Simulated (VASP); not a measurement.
# A VASP study of Mn2Ga2S5 (PBEsol + U): structure first, properties next, part 6 of 7

Aim: relax Mn2Ga2S5, then compute properties on the relaxed cell. The start is a computed cell from the Materials Project.

VASP 6.6.1; PBEsol, DFT+U (Mn d 3 eV), spin-polarised from a ferromagnetic start; plane waves and PAW (Mn_pv, Ga_d, S).

Still holding for the runs below: The magnetic state follows from one typed start and may not be the lowest. The valence top and the conduction bottom belong to opposite spins.

So far, gap on the k-mesh (eV): step 2 (full relaxation (PBEsol + U)) 0.103; step 3 (second relaxation) 0.101; step 4 (single point with fields (PBEsol + U)) 0.101. The relaxed cell has a = 3.678, c = 15.262 Å (conventional setting).

### 6. Total and projected DOS (PBEsol + U)

Here the states are counted by energy and projected on the atoms. The mesh is finer than in the run before.

Contents of INCAR:

```
SYSTEM = Mn2Ga2S5
PREC = Accurate
ENCUT = 400
EDIFF = 1E-06
NELM = 100
ISMEAR = -5
SIGMA = 0.05
LREAL = .FALSE.
ALGO = Normal
GGA = PS
NBANDS = 74
ISPIN = 2
MAGMOM = 4.485 4.485 0.026 0.026 0.087 0.048 0.048 0.018 0.018
LDAU = .TRUE.
LDAUTYPE = 2
LDAUL = 2 -1 -1
LDAUU = 3 0 0
LDAUJ = 0 0 0
LDAUPRINT = 1
LASPH = .TRUE.
LMAXMIX = 4
LORBIT = 11
LWAVE = .FALSE.
LCHARG = .FALSE.
KPAR = 8
NEDOS = 2001
```

Contents of POSCAR:

```
Mn2Ga2S5
1.0
    3.6777737886      0.0000000000      0.0000000000
   -1.8388868943      3.1850455303      0.0000000000
    0.0000000000      0.0000000000     15.2622548841
Mn Ga S
2 2 5
Direct
    0.3333333300      0.6666666700      0.4010638604
    0.6666666700      0.3333333300      0.5989361396
    0.3333333300      0.6666666700      0.8300474443
    0.6666666700      0.3333333300      0.1699525557
    0.0000000000      0.0000000000      0.5000000000
    0.3333333300      0.6666666700      0.6865869168
    0.6666666700      0.3333333300      0.3134130832
    0.3333333300      0.6666666700      0.1040994501
    0.6666666700      0.3333333300      0.8959005499
```

Contents of KPOINTS:

```
Automatic mesh
0
Gamma
9 9 2
0 0 0
```

PAW data sets: Mn_pv, Ga_d and S (PBE family, release 64).

Run with:

```
mpirun -np 8 vasp_std
```

Log:

```text
[... set-up lines as in an earlier step ...]
 entering main loop
       N       E                     dE             d eps       ncg     rms          rms(c)
DAV:   1     0.810830985769E+03    0.81083E+03   -0.31444E+04  8594   0.120E+03
DAV:   2     0.797579620677E+02   -0.73107E+03   -0.65740E+03  7424   0.419E+02
DAV:   3    -0.446261315700E+02   -0.12438E+03   -0.12042E+03  8186   0.136E+02
DAV:   4    -0.521638256608E+02   -0.75377E+01   -0.74784E+01  8378   0.354E+01
DAV:   5    -0.523783254670E+02   -0.21450E+00   -0.21414E+00  9104   0.602E+00    0.206E+01
DAV:   6    -0.508705233609E+02    0.15078E+01   -0.12129E+01  8508   0.295E+01    0.198E+01
DAV:   7    -0.513598917226E+02   -0.48937E+00   -0.23509E+00  8458   0.788E+00    0.115E+01
DAV:   8    -0.512488545611E+02    0.11104E+00   -0.33416E-01  9606   0.439E+00    0.573E+00
DAV:   9    -0.512545620899E+02   -0.57075E-02   -0.14341E-01  9470   0.178E+00    0.127E+00
DAV:  10    -0.512566664215E+02   -0.21043E-02   -0.53176E-02  8260   0.159E+00    0.576E-01
DAV:  11    -0.512577928396E+02   -0.11264E-02   -0.47527E-03  9276   0.260E-01    0.275E-01
DAV:  12    -0.512586892415E+02   -0.89640E-03   -0.10955E-03  8066   0.114E-01    0.153E-01
DAV:  13    -0.512590489482E+02   -0.35971E-03   -0.16843E-04  8774   0.859E-02    0.966E-02
DAV:  14    -0.512592359341E+02   -0.18699E-03   -0.41664E-05  7992   0.268E-02    0.609E-02
DAV:  15    -0.512594097455E+02   -0.17381E-03   -0.76766E-05  7754   0.380E-02    0.259E-02
DAV:  16    -0.512594201967E+02   -0.10451E-04   -0.72080E-06  8074   0.128E-02    0.156E-02
DAV:  17    -0.512594305398E+02   -0.10343E-04   -0.34584E-06  7246   0.646E-03    0.743E-03
DAV:  18    -0.512594325264E+02   -0.19866E-05   -0.11232E-06  7242   0.366E-03    0.370E-03
DAV:  19    -0.512594325490E+02   -0.22648E-07   -0.15644E-07  4288   0.168E-03
   1 F= -.51259433E+02 E0= -.51259433E+02  d E =0.000000E+00  mag=    10.0001
```

Elapsed: 71 s, on 8 MPI ranks of AMD EPYC 7R13 (Zen 3), shared host; peak memory 3.7 GiB.

Parts of OUTCAR (step 6):

```text
   k-points           NKPTS =     24   k-points in BZ     NKDIM =     24   number of bands    NBANDS=     74

   NELECT =      82.0000    total number of electrons

atom =   1  type =  1  l = 2

 onsite density matrix

spin component  1

  0.9314 -0.0000  0.0000  0.0104 -0.0000
 -0.0000  0.9432 -0.0000 -0.0000  0.0104
  0.0000 -0.0000  0.9231  0.0000 -0.0000
  0.0104 -0.0000  0.0000  0.9432 -0.0000
 -0.0000  0.0104 -0.0000 -0.0000  0.9314

spin component  2

  0.0462 -0.0000  0.0000  0.0383 -0.0000
 -0.0000  0.0739 -0.0000  0.0000  0.0383
  0.0000 -0.0000  0.0152 -0.0000 -0.0000
  0.0383  0.0000 -0.0000  0.0739  0.0000
 -0.0000  0.0383 -0.0000  0.0000  0.0462

 occupancies and eigenvectors

  o =  0.0152  v =  0.0000  0.0000  0.0000  0.0000  0.0000  0.0000  0.0000 -1.0000 -0.0000 -0.0000      0.0000  0.0000  0.0000  0.0000  0.0000  0.0000  0.0000  0.0000  0.0000  0.0000
  o =  0.0193  v =  0.0000  0.0000  0.0000  0.0000  0.0000 -0.0076  0.5743  0.0000  0.0053 -0.8186      0.0000  0.0000  0.0000  0.0000  0.0000  0.0000  0.0000  0.0000  0.0000  0.0000
  o =  0.0193  v =  0.0000  0.0000  0.0000  0.0000  0.0000 -0.8186 -0.0053 -0.0000  0.5743  0.0076      0.0000  0.0000  0.0000  0.0000  0.0000  0.0000  0.0000  0.0000  0.0000  0.0000
  o =  0.1008  v =  0.0000  0.0000  0.0000  0.0000  0.0000  0.0000 -0.8186  0.0000 -0.0000 -0.5743      0.0000  0.0000  0.0000  0.0000  0.0000  0.0000  0.0000  0.0000  0.0000  0.0000
  o =  0.1008  v =  0.0000  0.0000  0.0000  0.0000  0.0000  0.5743  0.0000 -0.0000  0.8186  0.0000      0.0000  0.0000  0.0000  0.0000  0.0000  0.0000  0.0000  0.0000  0.0000  0.0000
  o =  0.9231  v =  0.0000  0.0000 -1.0000  0.0000 -0.0000  0.0000  0.0000  0.0000  0.0000  0.0000      0.0000  0.0000  0.0000  0.0000  0.0000  0.0000  0.0000  0.0000  0.0000  0.0000
  o =  0.9254  v =  0.0000 -0.5028 -0.0000  0.0000  0.8644  0.0000  0.0000  0.0000  0.0000  0.0000      0.0000  0.0000  0.0000  0.0000  0.0000  0.0000  0.0000  0.0000  0.0000  0.0000
  o =  0.9254  v = -0.8644 -0.0000  0.0000  0.5028 -0.0000  0.0000  0.0000  0.0000  0.0000  0.0000      0.0000  0.0000  0.0000  0.0000  0.0000  0.0000  0.0000  0.0000  0.0000  0.0000
  o =  0.9492  v =  0.0000 -0.8644  0.0000 -0.0000 -0.5028  0.0000  0.0000  0.0000  0.0000  0.0000      0.0000  0.0000  0.0000  0.0000  0.0000  0.0000  0.0000  0.0000  0.0000  0.0000
  o =  0.9492  v =  0.5028 -0.0000  0.0000  0.8644 -0.0000  0.0000  0.0000  0.0000  0.0000  0.0000      0.0000  0.0000  0.0000  0.0000  0.0000  0.0000  0.0000  0.0000  0.0000  0.0000

atom =   2  type =  1  l = 2

 onsite density matrix

spin component  1

spin component  2

  0.0462 -0.0000 -0.0000  0.0383 -0.0000
 -0.0000  0.0739 -0.0000  0.0000  0.0383
 -0.0000 -0.0000  0.0152 -0.0000 -0.0000
  0.0383  0.0000 -0.0000  0.0739  0.0000
 -0.0000  0.0383 -0.0000  0.0000  0.0462

 occupancies and eigenvectors

  o =  0.0152  v =  0.0000  0.0000  0.0000  0.0000  0.0000 -0.0000 -0.0000  1.0000  0.0000  0.0000      0.0000  0.0000  0.0000  0.0000  0.0000  0.0000  0.0000  0.0000  0.0000  0.0000
  o =  0.0193  v =  0.0000  0.0000  0.0000  0.0000  0.0000  0.0053 -0.5743 -0.0000 -0.0038  0.8186      0.0000  0.0000  0.0000  0.0000  0.0000  0.0000  0.0000  0.0000  0.0000  0.0000
  o =  0.0193  v =  0.0000  0.0000  0.0000  0.0000  0.0000 -0.8186 -0.0038 -0.0000  0.5743  0.0053      0.0000  0.0000  0.0000  0.0000  0.0000  0.0000  0.0000  0.0000  0.0000  0.0000
  o =  0.1008  v =  0.0000  0.0000  0.0000  0.0000  0.0000  0.0000 -0.8186  0.0000 -0.0000 -0.5743      0.0000  0.0000  0.0000  0.0000  0.0000  0.0000  0.0000  0.0000  0.0000  0.0000
  o =  0.1008  v =  0.0000  0.0000  0.0000  0.0000  0.0000  0.5743  0.0000 -0.0000  0.8186 -0.0000      0.0000  0.0000  0.0000  0.0000  0.0000  0.0000  0.0000  0.0000  0.0000  0.0000
  o =  0.9231  v =  0.0000  0.0000 -1.0000  0.0000 -0.0000  0.0000  0.0000  0.0000  0.0000  0.0000      0.0000  0.0000  0.0000  0.0000  0.0000  0.0000  0.0000  0.0000  0.0000  0.0000
  o =  0.9254  v =  0.0000 -0.5028 -0.0000  0.0000  0.8644  0.0000  0.0000  0.0000  0.0000  0.0000      0.0000  0.0000  0.0000  0.0000  0.0000  0.0000  0.0000  0.0000  0.0000  0.0000
  o =  0.9254  v = -0.8644 -0.0000  0.0000  0.5028 -0.0000  0.0000  0.0000  0.0000  0.0000  0.0000      0.0000  0.0000  0.0000  0.0000  0.0000  0.0000  0.0000  0.0000  0.0000  0.0000
  o =  0.9492  v =  0.0000 -0.8644  0.0000 -0.0000 -0.5028  0.0000  0.0000  0.0000  0.0000  0.0000      0.0000  0.0000  0.0000  0.0000  0.0000  0.0000  0.0000  0.0000  0.0000  0.0000
  o =  0.9492  v =  0.5028 -0.0000  0.0000  0.8644 -0.0000  0.0000  0.0000  0.0000  0.0000  0.0000      0.0000  0.0000  0.0000  0.0000  0.0000  0.0000  0.0000  0.0000  0.0000  0.0000

 E-fermi :   5.3648

 spin component 1
 k-point     1 :       0.0000    0.0000    0.0000
  band No.  band energies     occupation
    ...
     42       3.9785      1.00000
     43       4.6275      1.00000
     44       4.6275      1.00000
     45       5.3535      1.00000
     46       5.3535      1.00000
     47       5.4933      0.00000
     48       6.0015      0.00000
     49       8.2132      0.00000
     50       8.8337      0.00000
     51       9.1367      0.00000
    ...

 k-point     2 :       0.1111    0.0000    0.0000
  band No.  band energies     occupation
    ...
     42       3.8794      1.00000
     43       4.2133      1.00000
     44       4.5342      1.00000
     45       4.8141      1.00000
     46       5.2992      1.00000
     47       6.2138      0.00000
     48       6.5802      0.00000
     49       8.6796      0.00000
     50       8.7437      0.00000
     51       8.9530      0.00000
    ...

  Total       -0.0147435     -0.0147435     -0.0096038     -0.0000000      0.0000000      0.0000000
  in kB       -0.1321269     -0.1321269     -0.0860661     -0.0000000      0.0000000      0.0000000
  external PRESSURE =      -0.1167733 kB  Pullay stress =       0.0000000 kB

 POSITION                                       TOTAL-FORCE (eV/Angst)
 -----------------------------------------------------------------------------------
     -0.00000      2.12336      6.12114        -0.000000      0.000000     -0.002242
      1.83889      1.06168      9.14112         0.000000     -0.000000      0.002242
     -0.00000      2.12336     12.66840        -0.000000      0.000000     -0.002848
      1.83889      1.06168      2.59386         0.000000     -0.000000      0.002848
      0.00000      0.00000      7.63113         0.000000      0.000000      0.000000
     -0.00000      2.12336     10.47886        -0.000000      0.000000      0.004974
      1.83889      1.06168      4.78339         0.000000     -0.000000     -0.004974
     -0.00000      2.12336      1.58879         0.000000     -0.000000      0.001181
      1.83889      1.06168     13.67346         0.000000      0.000000     -0.001181
 -----------------------------------------------------------------------------------
    total drift:                                0.000000      0.000000     -0.000000

  FREE ENERGIE OF THE ION-ELECTRON SYSTEM (eV)
  ---------------------------------------------------
  free  energy   TOTEN  =       -51.2594325490 eV

  energy  without entropy=      -51.2594325490  energy(sigma->0) =      -51.25943255

 magnetization (x)
# of ion       s       p       d       tot
------------------------------------------
    1        0.041   0.037   4.407   4.485
    2        0.041   0.037   4.407   4.485
    3        0.012   0.011   0.004   0.027
    4        0.012   0.011   0.004   0.027
    5        0.022   0.065   0.000   0.087
    6        0.016   0.032   0.000   0.048
    7        0.016   0.032   0.000   0.048
    8        0.001   0.017   0.000   0.019
    9        0.001   0.017   0.000   0.019
--------------------------------------------------
tot          0.162   0.259   8.822   9.244

[... 6 parts as in an earlier step ...]

[... 15 further parts left out ...]
```

This step gave:

| Property | Result |
| --- | --- |
| irreducible k-points | 24 |
| free energy (TOTEN) | -51.2594 eV |
| Fermi energy | 5.365 eV |
| pressure | -0.01168 GPa |
| moment of the cell, from the last line of the log | 10.00 μB |
| least direct gap on the k-mesh, within one spin | 0.1398 eV |
| gap on the k-mesh | 0.09660 eV |

The density of states has structure finer than the step of the table below, so its rows give means over 1 eV, whole bins alone (the curve runs from -12.0 to 3.88 eV). Peaks (eV: height): total up -5.8: 8.04, -5.5: 6.71, -5.3: 7.95, -3.9: 11.7; total down -2.7: 6.31, 2.5: 9.71, 2.8: 8.45, 3.1: 8.70; Mn d up -5.3: 3.74, -4.9: 3.53, -3.9: 8.30, -3.3: 1.59; Mn d down 1.9: 1.35, 2.5: 5.51, 3.1: 6.53; S p up -5.8: 2.14, -5.6: 1.65, -5.5: 1.60, -3.5: 1.83.

States under -12.0 eV and over 3.9 eV are left out. Table of density of states by energy, zero at the valence-band top; means over each step; 7 of 16 lines; values in states/eV/cell:

```csv
energy (eV),total up,total down,Mn d up,Mn d down,S p up,S p down,Ga p up
-9,0,0,0,0,0,0,0
-8,1.25,1.14,0.0208,0.00315,0.276,0.254,0.0216
-7,0.775,0.864,0.0387,0.00448,0.175,0.201,0.0158
-6,2.73,0.593,0.580,0.00533,0.701,0.199,0.125
-5,5.06,3.18,2.28,0.0415,1.02,1.13,0.166
-4,7.43,3.25,4.10,0.0599,1.26,1.33,0.234
-3,2.85,4.06,0.892,0.230,0.876,1.84,0.0776
-2,2.36,1.85,0.674,0.140,0.791,0.894,0.0326
-1,1.97,0.0817,0.530,0.00206,0.718,0.0448,0.0197
0,0.623,0.0139,0.179,0.00205,0.250,0.00164,0.00458
1,0.776,1.69,0.00944,0.371,0.140,0.219,0.0520
2,1.80,3.69,0.0207,1.64,0.357,0.279,0.100
3,1.56,6.66,0.0212,4.36,0.229,0.339,0.199
```

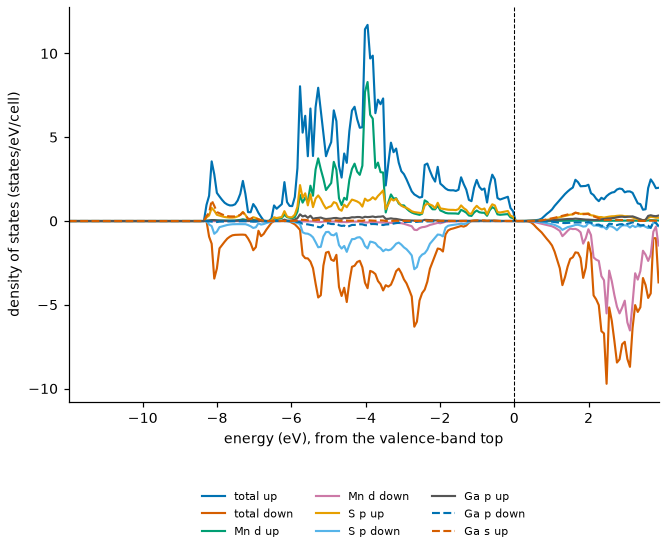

Density of states against energy. Down spins are drawn negative.

The gap on this mesh is 0.10 eV. In the top eV of the valence band the largest shares in the PAW spheres are S p 38 % and Mn d 28 %; in the lowest eV of the conduction band, Ga s 18 %, Mn d 16 % and S p 13 %. The rest lies in smaller channels or between the spheres.

[end of part 6 of 7]

[Lines on the potential files, build, host, timing and source positions are cut from VASP's logs without a mark.]

[Logs are printed without paths, hosts, clocks, repeated set-up lines and the standing remarks that a program may print on its own settings, such as how far it seeks lower states.]

[Hosts, paths, dates, database ids (printed as entryN), source tags and the programs' standing remarks are cut or masked in the printed files.]

[A measured line is paired with the nearest computed mode of its activity, which favours agreement.]

[In band tables of VASP the shares of atoms and orbitals are scaled to a sum of 1 inside the atoms' spheres.]
